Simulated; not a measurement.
# Charge state +1 of Mg_i (4-fold void) in MgH2 (P4_2/mnm), part 2 of 2

Aim: the structure, spin and electronic states of Mg_i (4-fold void) in MgH2 (P4_2/mnm) with charge +1. The model is a cell of 96 host atoms with 1 Mg put in.

Plane-wave PAW DFT, PBE and PBEsol; relaxation and single points of a defect supercell at fixed charge in a uniform background.

So far: Set-up; Relaxing the atoms, PBE.

## (3) Single point on the relaxed structure

Level of this step: plane-wave PAW DFT, PBE; single point of a charged defect supercell on the structure relaxed with PBE.

The relaxed structure is kept and the sampling changed to a 2×2×2 shifted mesh. This run also reports how far each state near the gap is spread, and the spin density at the nuclei.

The sampling is now a 2×2×2 shifted mesh.

The input, qp1_M1.point/input.yaml:

```yaml
crystal:
  checkpoint: "../qp1_M1.relax.run"
  host: checkpoint
total_charge: 1
basis:
  ecutwfc: 420
  xc_grid: 2
hamiltonian:
  xc: pbe
kpoints:
  mp_grid: { grid: [2, 2, 2], shift: [0.5, 0.5, 0.5] }
magnetization:
  spin_polarized: true
  initial_magnetization: 1
  spin_locking: { lock_magnetization: hard }
scf:
  occupations: { method: fermi_dirac, width: 0.01 }
  max_iter: 60
output:
  forces: true
  eigenvalues: true
  charged_corrections:
    epsilon: [3.95, 3.95, 4.0]
    static_epsilon: [11.34, 11.34, 8.61]
    defect_position: [0.4375, 0.6875, 0.5625]
  eigenstates: { localisation: true }
  populations: true
  efg: {}
  band_densities: [{ bands: [v1, v1] }, { bands: [c1, c1] }]
  write_density: true
  write_potential: true
  volumetric_format: npy
checkpoint:
  read: "../qp1_M1.relax.run"
  write: "../qp1_M1.point.run"
  compress: false
  write_wavefunctions: false
  write_every: 100000
```

On the command line:

```console
> dft run input.yaml --threads 4 --pin off --max-ram 6594MiB --backend cpu --events-out ev --progress --plain --runs-dir out
```

Numbers of over 12 decimals in the logs are rounded to 6 here.

What it wrote:

```text
[...]
crystal.checkpoint: the structure is that of <dir>, a `relax` run, at its step 8: its result, under pbe at a charge of 1 e; 97 atoms read, 0 with a starting moment; crystal.structure_sha256 for this input is
[...]
Crystal: 97 atoms, lattice volume = 983.289 Å³
Basis set: ecut = 420 eV, 19225 PW (Γ), exchange–correlation on 150×150×180 points (8 copies of the dense FFT grid, shifted against one another)
Bands: 294, of which v1, the nominal top of the filled ones, is band 197 counted from 1 (196 counted from 0)
Symmetry: 1 space group operations
[...]
k-points: 4 of 8 (time reversal used)
[...]
Starting moments: Σ|m| = 1 μB on 97 of 97 sites; this step starts from the density that it was given
[...]
iter 1 solved again at ethr=6.38e-6 eV; its pass at ethr=3.10e-3 eV (dr2=2.51e-2 eV) is discarded
[...]
SCF iter   8: F=-64520.936121 eV  HF=-64520.936121 eV  |F-HF|=2.91e-11  |Δ(HF+E_count)|=  9.02e-10  Δρ=3.87e-8 (↑3.87e-8 ↓3.83e-8)  dr2=3.71e-11  dr2_m=1.63e-12  M=1.000 μB ∫|m|=1.082 μB  ethr=1.00e-12  ⟨swp⟩=4.0  Hψ=8997  notcnv=0
SCF 1 converged in 8 iterations: F = -64520.936121 eV  dr2 = 3.71e-11
[...]
SCF converged after 8 iterations
Stability checked in part: among states of this total moment the steps that led to this state did not find it unstable. No probe was made; neither looks for a lower state of another moment (fixed_total_moment; see scf.lower_state_search)
an eigenvalue changed by more than its tolerance at an iteration that met the thresholds in force, so the SCF went on 1 time: the last check was not made
the last check of whether an eigenvalue changes by more than its tolerance under the output density was not made (no_room)
Magnetization: 1.0000 μB (197.0000 up, 196.0000 down)
Absolute magnetization: 1.0816 μB (∫|ρ↑−ρ↓|, with the PAW one-centre terms)
[...]
Per-site moments (μB) at R_I (Å): [(0.00294914, 0.795844), (0.00267285, 0.788538), (0.00289186, 0.798747), [... 94 left out ...]
Free energy (F): -64520.936121 eV
[...]
Internal energy: -64520.936097 eV  (E = F + TS)
E sigma→0 (E₀):  -64520.936109 eV
Entropy (-TS):   -0.000024 eV (-0.000 meV/atom)
Fermi energy:    5.846191 (↑ 5.939538, ↓ 3.897624) eV
[...]
--- Forces (eV/Å), atoms counted from 1 ---
  atom   1  Mg     0.00962127     0.00412021    -0.00152836
  atom   2  Mg     0.00312567     0.00698645    -0.01685104
  [... 37 atoms left out ...]
  atom  40  Mg     0.00161708     0.00350720    -0.01149771
  [... 1 atom left out ...]
  atom  42  H      0.00194605    -0.01482464     0.02635009
  atom  43  H      0.02661880    -0.02164139    -0.01263334
  atom  44  H      0.00758066    -0.02100103    -0.00010279
  [... 8 atoms left out ...]
  atom  53  H     -0.01752389    -0.02562635    -0.02282295
  [... 28 atoms left out ...]
  atom  82  H      0.01531400     0.01461518    -0.01487766
  atom  83  H     -0.00623905     0.02084410    -0.00143245
  [... 3 atoms left out ...]
  atom  87  Mg    -0.00435944    -0.00530861    -0.01306243
  [... 5 atoms left out ...]
  atom  93  H      0.00498484     0.01552198     0.02918024
  [... 3 atoms left out ...]
  atom  97  Mg    -0.00086473     0.00591752    -0.00064442
  max |Σ_I F_I| component: 1.20e-6 eV/Å
--- PAW observables at the nuclei: V_zz in 10²¹ V/m², potentials from the cell's mean, atoms counted from 1 ---
  [... 78 lines on atoms farther from the defect left out ...]
  atom  40  Mg V_zz =    -0.831528   η = 0.6665   by run symmetry: allowed
            electrostatic potential = -1097.241118 V   contact ρ = 7797.594256 e/Å³   contact ρ_s (e/Å³): all electrons +0.356105, valence +0.355397
  [... 2 lines on atoms farther from the defect left out ...]
  atom  42  H  V_zz =    -0.303444   η = 0.5923   by run symmetry: allowed
[...]
atom  43  H  V_zz =    -0.497585   η = 0.7930   by run symmetry: allowed
[...]
atom  44  H  V_zz =    +0.196215   η = 0.5485   by run symmetry: allowed
[...]
atom  53  H  V_zz =    -0.303181   η = 0.5662   by run symmetry: allowed
[...]
atom  82  H  V_zz =    -0.301327   η = 0.5220   by run symmetry: allowed
[...]
atom  83  H  V_zz =    +0.197128   η = 0.5462   by run symmetry: allowed
[...]
atom  87  Mg V_zz =    -0.831535   η = 0.6811   by run symmetry: allowed
[...]
atom  93  H  V_zz =    -0.302957   η = 0.5889   by run symmetry: allowed
[...]
atom  97  Mg V_zz =    -1.601050   η = 0.6116   by run symmetry: allowed
[...]
F Makov-Payne    = n/a  (the rows are of the electrons' constant alone; dft place-levels tells what screens the charge)
[...]
--- Band table (eV; the first three rows and the last of 8) ---
[...]
[... further k-points left out ...]
--- Löwdin populations: 97 sites ---
  site symbol       q [e]    m [muB]
     0     Mg      8.5644     0.0222
     1     Mg      8.5568     0.0193
  [... 37 atoms left out ...]
    39     Mg      8.5843     0.0275
  [... 1 atom left out ...]
    41      H      1.6680    -0.0008
    42      H      1.6793    -0.0003
    43      H      1.6524    -0.0014
  [... 8 atoms left out ...]
    52      H      1.6678    -0.0010
  [... 28 atoms left out ...]
    81      H      1.6679    -0.0008
    82      H      1.6521    -0.0015
  [... 3 atoms left out ...]
    86     Mg      8.5870     0.0303
  [... 5 atoms left out ...]
    92      H      1.6679    -0.0010
  [... 3 atoms left out ...]
    96     Mg      8.6418     0.0059
  spilling = 0.007025 (of n_electrons = 393.000000)
--- Band densities, each state counted as filled ---
  window                                       electrons  max residual (eV)  cut levels
  bands: [v1, v1]                    1.000000 + 1.000000             2.1e-5           0
  bands: [c1, c1]                    1.000000 + 1.000000             8.2e-5           0
```

It took 3.4 min on 4 threads of Arm Neoverse V2, shared host; peak memory 5.6 GiB; 13 min of CPU time.

In the SCF lines HF is the Harris–Foulkes energy and dr2 the Hartree energy of the density residual, in eV; the loop may stop once dr2 is under the threshold and the program's other checks hold. Hψ counts applications of the Hamiltonian.

Under PBE at a 2×2×2 shifted mesh the largest force component on this structure is 0.05 eV/Å.

From eigenstates.tsv, first k-point; energies on the run's zero. The participation number counts the atoms that a state is spread over, of 97; bands count from 0.

```csv
spin,band,energy (eV),occupation,participation,largest share on,share
down,190,1.673,1.00,48.4,H60,0.04
down,191,1.698,1.00,47.8,H95,0.04
down,192,1.750,1.00,42.0,H29,0.05
down,193,1.766,1.00,47.4,H11,0.05
down,194,1.788,1.00,40.2,H60,0.05
down,195,1.916,1.00,60.0,H33,0.03
down,196,5.828,0.00,85.8,Mg26,0.02
down,197,6.077,0.00,80.6,Mg87,0.02
down,198,6.365,0.00,87.2,H42,0.02
down,199,6.489,0.00,48.2,H44,0.04
down,200,6.659,0.00,67.0,H42,0.03
up,191,1.688,1.00,48.0,H95,0.04
up,192,1.742,1.00,41.7,H29,0.05
up,193,1.756,1.00,47.2,H11,0.05
up,194,1.781,1.00,39.9,H60,0.05
up,195,1.908,1.00,60.2,H33,0.03
up,196,5.765,1.00,84.9,Mg26,0.02
up,197,6.014,0.00,79.2,H83,0.02
up,198,6.304,0.00,86.8,H42,0.02
up,199,6.433,0.00,47.5,H44,0.04
up,200,6.588,0.00,60.8,H53,0.04
up,201,6.635,0.00,74.8,H93,0.03
```

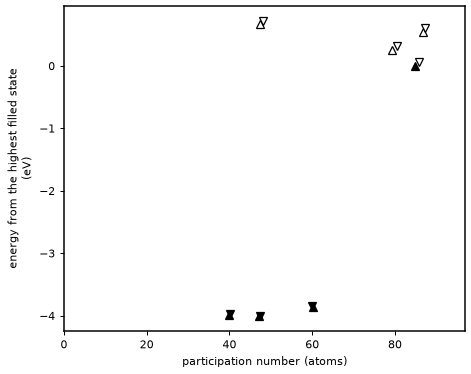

States next to the filling edge at the first k-point: energy against spread. Filled marks are occupied, open marks empty; triangles up and down are the spins.

Löwdin populations of the atoms near the centre, and their excess over far atoms of the same element, which can also hold differences between inequivalent host sites (the log counts sites from 0):

```csv
atom,distance from the centre (Å),electrons,excess
Mg97,0.74,8.642,0.082
H42,1.59,1.668,-0.014
H93,1.59,1.668,-0.014
H44,1.99,1.652,-0.030
H83,1.99,1.652,-0.030
H53,2.53,1.668,-0.015
H82,2.53,1.668,-0.014
Mg40,2.61,8.584,0.024
```

The atoms' spheres hold 0.14 of the 1 μB, none over 0.01 μB.

Isotropic hyperfine couplings from the contact spin densities (Fermi contact term with core polarisation, no dipolar part), the largest:

```csv
atom,isotope,distance from the centre (Å),contact spin density (e/Å³),A (MHz)
Mg26,25Mg,2.87,0.449,-18.2
Mg85,25Mg,2.87,0.440,-17.8
Mg63,25Mg,3.39,0.387,-15.7
Mg87,25Mg,2.62,0.387,-15.7
Mg74,25Mg,4.37,0.377,-15.3
Mg37,25Mg,3.18,0.372,-15.1
Mg49,25Mg,4.37,0.371,-15.1
Mg14,25Mg,3.18,0.370,-15.0
Mg40,25Mg,2.61,0.356,-14.4
Mg76,25Mg,3.39,0.356,-14.4
```

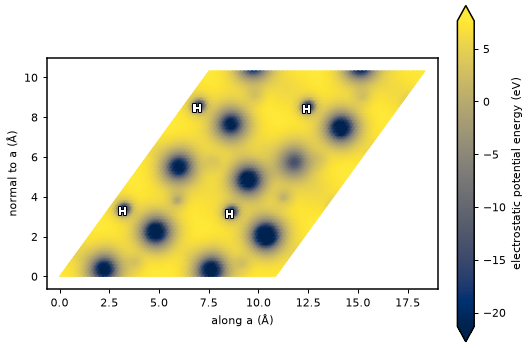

Electrostatic potential energy in the ac plane at fractional y = 0.688, through the centre, with atoms of H within 0.45 Å of it. With pseudopotentials it is smooth inside the atoms' cores, unlike the true potential.

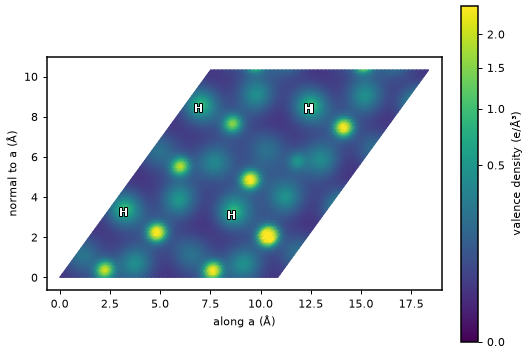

Valence density in the ac plane at fractional y = 0.688, through the centre, with atoms of H within 0.45 Å of it. It is the smooth field of the valence electrons, not physical close to the nuclei. The colour scale is stretched toward low values.

## (4) Single point on the relaxed structure, PBEsol

PBEsol on the same structure is run to see how far the result rests on the functional, though not on the errors that semilocal functionals share; the sampling changes too, to the zone centre alone, so differences hold both changes.

The sampling is now the zone centre alone.

The input, qp1_M1.pbesol/input.yaml:

```yaml
crystal:
  checkpoint: "../qp1_M1.relax.run"
  host: checkpoint
total_charge: 1
basis:
  ecutwfc: 420
  xc_grid: 2
hamiltonian:
  xc: pbesol
kpoints:
  mp_grid: { grid: [1, 1, 1] }
magnetization:
  spin_polarized: true
  initial_magnetization: 1
  spin_locking: { lock_magnetization: hard }
scf:
  occupations: { method: fermi_dirac, width: 0.01 }
  max_iter: 60
output:
  forces: true
  eigenvalues: true
  charged_corrections:
    epsilon: [3.95, 3.95, 4.0]
    static_epsilon: [11.34, 11.34, 8.61]
    defect_position: [0.4375, 0.6875, 0.5625]
checkpoint:
  read: "../qp1_M1.relax.run"
  write: "../qp1_M1.pbesol.run"
  compress: false
  write_wavefunctions: false
  write_every: 100000
```

What it wrote:

```text
[...]
Warning: checkpoint.read: hamiltonian.xc differs: saved pbe, current pbesol; the SCF iterates under this deck's functional from the saved state
[...]
Crystal: 97 atoms, lattice volume = 983.289 Å³
Basis set: ecut = 420 eV, 19225 PW (Γ), exchange–correlation on 150×150×180 points (8 copies of the dense FFT grid, shifted against one another)
Bands: 294, of which v1, the nominal top of the filled ones, is band 197 counted from 1 (196 counted from 0)
Symmetry: 1 space group operations
[...]
k-points: 1
[...]
SCF iter   7: F=-64119.276317 eV  HF=-64119.276317 eV  |F-HF|=3.57e-10  |Δ(HF+E_count)|=  8.00e-11  Δρ=5.25e-7 (↑5.25e-7 ↓4.49e-7)  dr2=1.09e-8  dr2_m=1.07e-10  M=1.000 μB ∫|m|=1.108 μB  ethr=2.54e-11  ⟨swp⟩=9.5  Hψ=2205  notcnv=0
SCF 1 converged in 7 iterations: F = -64119.276317 eV  dr2 = 1.09e-8
[...]
SCF converged after 7 iterations
[...]
Fermi energy:    5.538267 (↑ 5.538898, ↓ 3.758704) eV
[...]
--- Forces (eV/Å), atoms counted from 1 ---
  atom   1  Mg    -0.00671095    -0.00112740     0.00108427
  atom   2  Mg    -0.00170751     0.00138173    -0.00287150
  [... 37 atoms left out ...]
  atom  40  Mg    -0.01260541    -0.00591575     0.00800118
  [... 1 atom left out ...]
  atom  42  H      0.01926663    -0.01393906     0.01324454
  atom  43  H     -0.00078198    -0.00593062     0.00202291
  atom  44  H      0.03021281     0.02932653    -0.00186767
  [... 8 atoms left out ...]
  atom  53  H      0.00338799    -0.02206162    -0.00417492
  [... 28 atoms left out ...]
  atom  82  H     -0.00134427     0.01487037    -0.00224209
  atom  83  H     -0.02868917    -0.02972395     0.00022291
  [... 3 atoms left out ...]
  atom  87  Mg     0.01287447     0.00558053     0.01035907
  [... 5 atoms left out ...]
  atom  93  H     -0.01621232     0.01105674     0.01023783
  [... 3 atoms left out ...]
  atom  97  Mg    -0.00149184     0.00542182    -0.00053981
  max |Σ_I F_I| component: 3.56e-5 eV/Å
[...]
--- Band table (eV) ---
[...]
[key lines of the parts left out:]
Magnetization: 1.0000 μB (197.0000 up, 196.0000 down)
Free energy (F): -64119.276317 eV
```

Run time: 14 s. Hardware: 4 threads; peak memory 1.9 GiB; 55 s of CPU time.

Under PBEsol at the zone centre alone the largest force component on this structure is 0.03 eV/Å. Filled and empty levels lie 0.04 eV apart, against 0.06 eV under PBE at the same k-points.

The atoms' spheres hold 0.17 of the 1 μB, none over 0.01 μB.

## (5) A variation

The first relaxation is repeated from another random start, with a change in its input.

The input, qp1_M1.try2/input.yaml:

```yaml
crystal:
  lattice:
    - [0.0, 9.03249264, 6.02609445]
    - [9.03249264, 0.0, 6.02609445]
    - [9.03249264, 9.03249264, 0.0]
  atoms:
    - { symbol: Mg, position: [0.125, 0.125, 0.125] }
    - { symbol: Mg, position: [0.375, 0.375, 0.375] }
[... 23 atom lines left out ...]
    - { symbol: Mg, position: [0.375, 0.875, 0.375] }
[... 13 atom lines left out ...]
    - { symbol: Mg, position: [0.25, 0.75, 0.75] }
[... 1 atom line left out ...]
    - { symbol: H, position: [0.25, 0.75, 0.59782828] }
    - { symbol: H, position: [0.22282828, 0.52717172, 0.875] }
    - { symbol: H, position: [0.47282828, 0.77717172, 0.625] }
[... 8 atom lines left out ...]
    - { symbol: H, position: [0.5, 0.0, 0.34782828] }
[... 28 atom lines left out ...]
    - { symbol: H, position: [0.75, 0.75, 0.40217172] }
    - { symbol: H, position: [0.52717172, 0.72282828, 0.375] }
[... 1 atom line left out ...]
    - { symbol: Mg, position: [0.625, 0.625, 0.625] }
[... 1 atom line left out ...]
    - { symbol: Mg, position: [0.5, 0.5, 0.5] }
[... 5 atom lines left out ...]
    - { symbol: H, position: [0.5, 0.5, 0.65217172] }
[... 3 atom lines left out ...]
    - { symbol: Mg, position: [0.4375, 0.6875, 0.5625] }
  host:
    repeats: [2, 2, 2]
    atoms:
      - { symbol: Mg, position: [0.25, 0.25, 0.25] }
      - { symbol: Mg, position: [0.75, 0.75, 0.75] }
      # ... 10 more atoms of the perfect host
total_charge: 1
basis:
  ecutwfc: 420
  xc_grid: 2
hamiltonian:
  xc: pbe
kpoints:
  mp_grid: { grid: [1, 1, 1] }
magnetization:
  spin_polarized: true
  initial_magnetization: 1
  spin_locking: { lock_magnetization: hard }
scf:
  occupations: { method: fixed }
  max_iter: 60
output:
  forces: true
  charged_corrections:
    epsilon: [3.95, 3.95, 4.0]
    static_epsilon: [11.34, 11.34, 8.61]
    defect_position: [0.4375, 0.6875, 0.5625]
relax:
  f_tol: 0.02
  max_steps: 40
  random_displacement: { amplitude: 0.05, seed: 330 }
  constraints:
    - { sites: [0, 1, 2, 3, 4, 5, 7, 8, 9, 10, 11, 12, 14, 16, 17, 18, 20, 22, 24, 27, 28, 29, 30, 31, 32, 34, 35, 37, 38, 44, 49, 50, 51, 53, 55, 57, 58, 59, 60, 61, 63, 64, 65, 66, 67, 69, 72, 74, 79, 80, 85, 87, 90, 93, 94, 95], fix: xyz }
```

What it wrote:

```text
[...]
Crystal: 97 atoms, lattice volume = 983.289 Å³
Basis set: ecut = 420 eV, 19225 PW (Γ), exchange–correlation on 150×150×180 points (8 copies of the dense FFT grid, shifted against one another)
Bands: 294, of which v1, the nominal top of the filled ones, is band 197 counted from 1 (196 counted from 0)
Symmetry: 1 space group operations
k-points: 1
[...]
Starting moments: Σ|m| = 1 μB on 97 of 97 sites
[...]
SCF iter   1: F=—  HF=-64536.837275 eV  |F-HF|=—  |Δ(HF+E_count)|=         —  Δρ=4.08e-2 (↑4.03e-2 ↓4.08e-2)  dr2=5.82e1  dr2_m=1.87e-2  M=1.000 μB ∫|m|=1.017 μB  β_m=0.30  ethr=3.10e-3  ⟨swp⟩=6.0  Hψ=1643  notcnv=0  defer=184
[...]
SCF iter   8: F=-64517.677150 eV  HF=-64517.677150 eV  |F-HF|=1.85e-7  |Δ(HF+E_count)|=   1.33e-5  Δρ=4.61e-6 (↑4.61e-6 ↓2.33e-6)  dr2=8.82e-7  dr2_m=3.51e-8  M=1.000 μB ∫|m|=1.152 μB  ethr=2.54e-9  ⟨swp⟩=4.5  Hψ=1449  notcnv=0
SCF 1 converged in 8 iterations: F = -64517.677150 eV  dr2 = 8.82e-7
[...]
relax step   1: F+E_penalty+E_count = -64517.67714953 eV  Δ(F+E_penalty+E_count) = +0.000e0 eV  max|allowed force component| = 3.850e0 eV/Å  Δτ_max = 0.0000 Å  (8 SCF iters, dr2 threshold 1.00e-5 eV, accepted)
[...]
relax step   2: F+E_penalty+E_count = -64519.89856782 eV  Δ(F+E_penalty+E_count) = -2.221e0 eV  max|allowed force component| = 1.570e0 eV/Å  Δτ_max = 0.1961 Å  (5 SCF iters, dr2 threshold 1.00e-4 eV, accepted)
[...]
atom  43  H     -0.00097710     0.00430660    -0.00230277
  atom  44  H      0.00020587    -0.00180002    -0.00013080
  [... 38 atoms left out ...]
  atom  83  H     -0.00202832     0.00347785     0.00094116
  [... 1 atom left out ...]
  atom  85  Mg     0.00109130    -0.00364762     0.00219095
  [... 1 atom left out ...]
  atom  87  Mg     0.00492857    -0.00067079     0.00335312
  [... 5 atoms left out ...]
  atom  93  H     -0.00001086    -0.00153597    -0.00153747
  [... 3 atoms left out ...]
  atom  97  Mg     0.00101608    -0.00182167     0.00104805
  max |Σ_I F_I| component: 1.10e-4 eV/Å
[...]
E_corr1          = +0.186768  (monopole, in the medium of both constants, with the held ions' static answer)
[...]
--- Band table (eV) ---
[...]
--- Relaxed structure (8 steps of the walk, 8 accepted, 0 SCFs on fresh bases) ---
  F+E_penalty+E_count = -64520.97991345 eV   max|allowed force component| = 5.437e-3 eV/Å
  atoms:
    - { symbol: Mg, position: [0.125, 0.125, 0.125] }
    - { symbol: Mg, position: [0.375, 0.375, 0.375000] }
    [... 23 atoms left out ...]
    - { symbol: Mg, position: [0.370201, 0.891831, 0.355602] }
    [... 13 atoms left out ...]
    - { symbol: Mg, position: [0.218678, 0.780672, 0.769267] }
    [... 1 atom left out ...]
    - { symbol: H, position: [0.234710, 0.767637, 0.597199] }
    - { symbol: H, position: [0.241036, 0.543576, 0.845221] }
    - { symbol: H, position: [0.459750, 0.760564, 0.628464] }
    [... 38 atoms left out ...]
    - { symbol: H, position: [0.510511, 0.709761, 0.401205] }
    [... 1 atom left out ...]
    - { symbol: Mg, position: [0.641813, 0.620202, 0.632354] }
    [... 1 atom left out ...]
    - { symbol: Mg, position: [0.530759, 0.468581, 0.481366] }
    [... 5 atoms left out ...]
    - { symbol: H, position: [0.517701, 0.484723, 0.650369] }
    [... 3 atoms left out ...]
    - { symbol: Mg, position: [0.377985, 0.627942, 0.622005] }
[key lines of the parts left out:]
SCF converged after 7 iterations
Magnetization: 1.0000 μB (197.0000 up, 196.0000 down)
Free energy (F): -64520.979913 eV
Fermi energy:    5.659467 (↑ 5.659467, ↓ 1.908391) eV
```

Wall time 1.7 min (4 threads); peak memory 1.8 GiB; 6.5 min of CPU time.

The run converged with other settings, drawn as a test and not checked for convergence; the results below rest on the first set.

What was changed: neighbours alone relax (within 4.5 A).

Its energy stands 0.199 eV above that of the sound run.

From the caveats of place-levels on the PBE run of this state at a 2×2×2 shifted mesh, each cut to its opening words:

- charge +1 (1 μB): how wide its charge is, is not read beside other atoms or cores, and a band state would take no correction
- charge +1 (1 μB): its moments are held at its close (magnetization.spin_locking), by a field of 0.018 eV a Bohr magneton, and its energy and levels are of the state that this [...]

## (6) Results

| Quantity | Value |
| --- | --- |
| charge | +1 |
| total moment | 1.00 μB, locked in the input |
| energy gained in the first finished relaxation of this state as set up | 3.94 eV, from the start as set up |
| largest displacement from the places given at the start (PBE) | 0.74 Å |
| neighbours of Mg97 (PBE) | H 1.85, H 1.85, H 1.98, H 1.98, H 1.98, H 1.98 Å |
| states at the filling edge | highest filled above lowest empty |

At charge +1 the cell relaxes by 3.94 eV from its start (a figure that depends in part on that start) in its first finished relaxation; after the last one (PBE) atoms stand up to 0.74 Å from the places given at the start. place-levels (PBE) holds charge +1 at 1 μB, and puts (+2/+1) at 3.34 eV and (+1/0) at 3.67 eV above the valence top, with a gap of 3.72 eV. The energy fell by 3.941 eV from the randomly displaced start; against the sites as typed, Mg97 ends farthest off, by 0.74 Å, once the mean shift is taken out. Mg97 ends 0.74 Å from where it was put, so the defect's name tells the start alone. Under PBE at a 2×2×2 shifted mesh, the highest filled level lies above the lowest empty one, over k-points or spin channels, under a smearing of 0.01 eV. Under PBE the spin or a carrier reads as spread out; as far as it is, those hyperfine couplings shrink as the cell grows and aren't those of a centre alone. What this leaves open: PBE makes the gap too small and tends to spread out bound carriers.

[Logs are printed without paths, hosts, clocks, repeated set-up lines and the standing remarks that a program may print on its own settings, such as how far it seeks lower states.]

[Hosts, paths, dates, database ids (printed as entryN), source tags and the programs' standing remarks are cut or masked in the printed files.]

[A defect's name tells the site on which it was built; relaxed atoms can leave that site.]

[For some hosts the program warned that the k-mesh of the response run may be too coarse for force constants and the static dielectric constant; such warnings are not shown here.]
